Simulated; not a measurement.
# Density of states and valence spectrum of 1T-Tl₂O monolayer

1T-Tl₂O monolayer, with a = 3.350 Å in the plane. Calculated with the LDA functional (a plane-wave cutoff of 420 eV and 12 × 12 × 1 k-points). Each shell's density of states is weighted with its atomic cross section and its angular factor (unpolarised light, analyser at 60°) and broadened (Gaussian of 0.45 eV, Lorentzian of 0.05 eV). Atoms further below the surface count less.

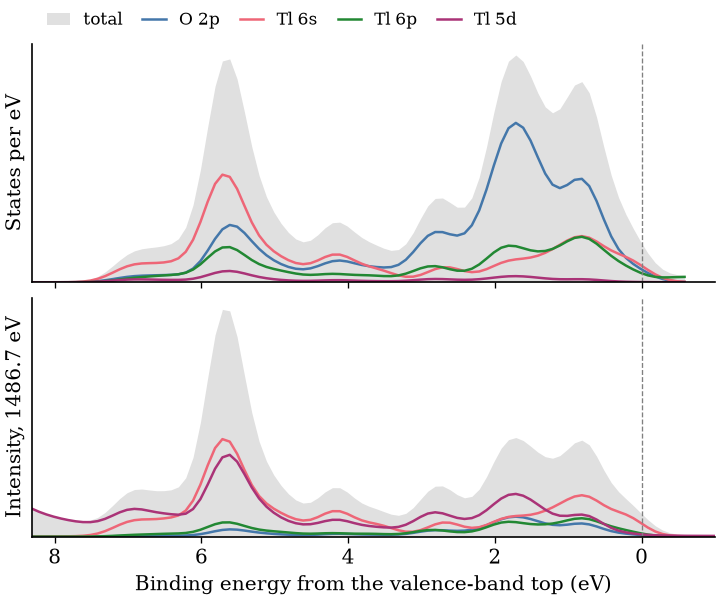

Of the filled states in the plot 46 % are O 2p, but they give 9 % of the intensity that these states yield at 1486.7 eV, since their cross section per electron is small. In the plot the spectrum peaks at 0.8 eV (a mix, Tl 6s first with 43 %), 1.7 eV (a mix, Tl 5d first with 43 %), 2.7 eV (Tl 5d, 46 %), 4.2 eV (Tl 6s, 52 %) and 5.7 eV (a mix, Tl 6s first with 43 %). Other strong lines lie outside the plot: Tl 5d at 10.0 eV and O 2s at 16.8 eV. Measured levels of such inner shells lie deeper. Spin–orbit coupling, left out here, splits the Tl 5d line.

Kohn–Sham levels stand in for ionisation energies here, which is an approximation. Spin–orbit coupling is left out. It splits the 6p states of Tl by over 1 eV, so the real states there look different. The Tl 5d level splits in two as well.

Cost of the run (SCF, states at listed k-points, fields at the nuclei and DOS, LDA, Tl2O, 3 atoms, k-mesh 12×12×1, cutoff 420 eV): 7.7 s of wall time on 4 threads of Intel Xeon Platinum 8488C (Sapphire Rapids), shared host.
